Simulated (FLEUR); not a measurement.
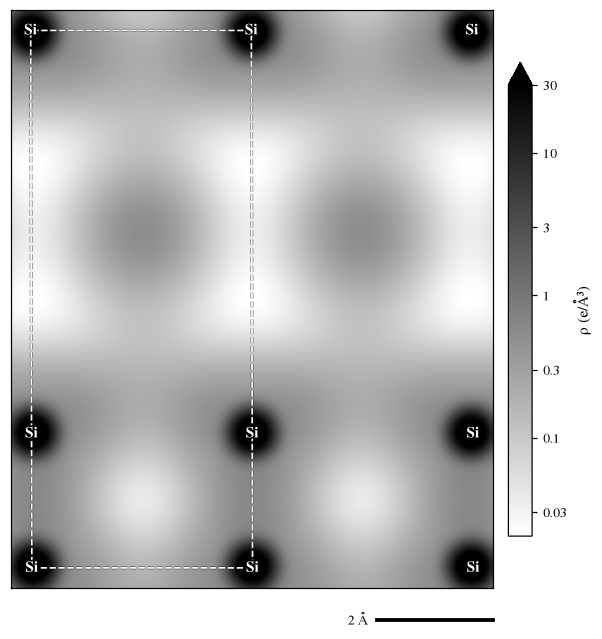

Si. Total electron density on the (101) plane of the standardised cell.

Space group P-1; a structure from a database of computed crystals, not necessarily the ambient phase; changed on purpose from its base cell (cell strained at random at fixed volume).

Method: Kohn-Sham DFT of a periodic cell, revPBE, all-electron in FLEUR MaX-R8.1 (patched build s14).

```
Si
1.0
     5.43430   -2.65477   -2.63906
    -0.00863    2.69683   -2.69839
     0.07005    2.71618    2.71774
Si
4
Direct
  0.87500 0.50000 0.12500
  0.37500 0.00000 0.12500
  0.62500 0.00000 0.87500
  0.12500 0.50000 0.87500
```

Question: What do the fields say about this system?

Answer:
- The section cuts through Si sites.
- Si–Si (2.32 Å): ρ at the midpoint is about 0.61 e/Å³.
- Between the atoms the lowest density in this plane is 0.02 e/Å³.

Question: Does the calculation give a band gap?

Answer: It is gapped, with a Kohn–Sham gap of 0.51 eV on the k-point mesh (the band edges may lie off the mesh, which would make the gap smaller).

Time and hardware: the revPBE band structure behind this (2 atoms in its input) took 31 s on one thread of AMD EPYC 7B13 (Zen 3). Launch command: `inpgen -f crystal.txt -profile fastHighL; fleur; fleur (bands)`. The host was shared with other jobs.
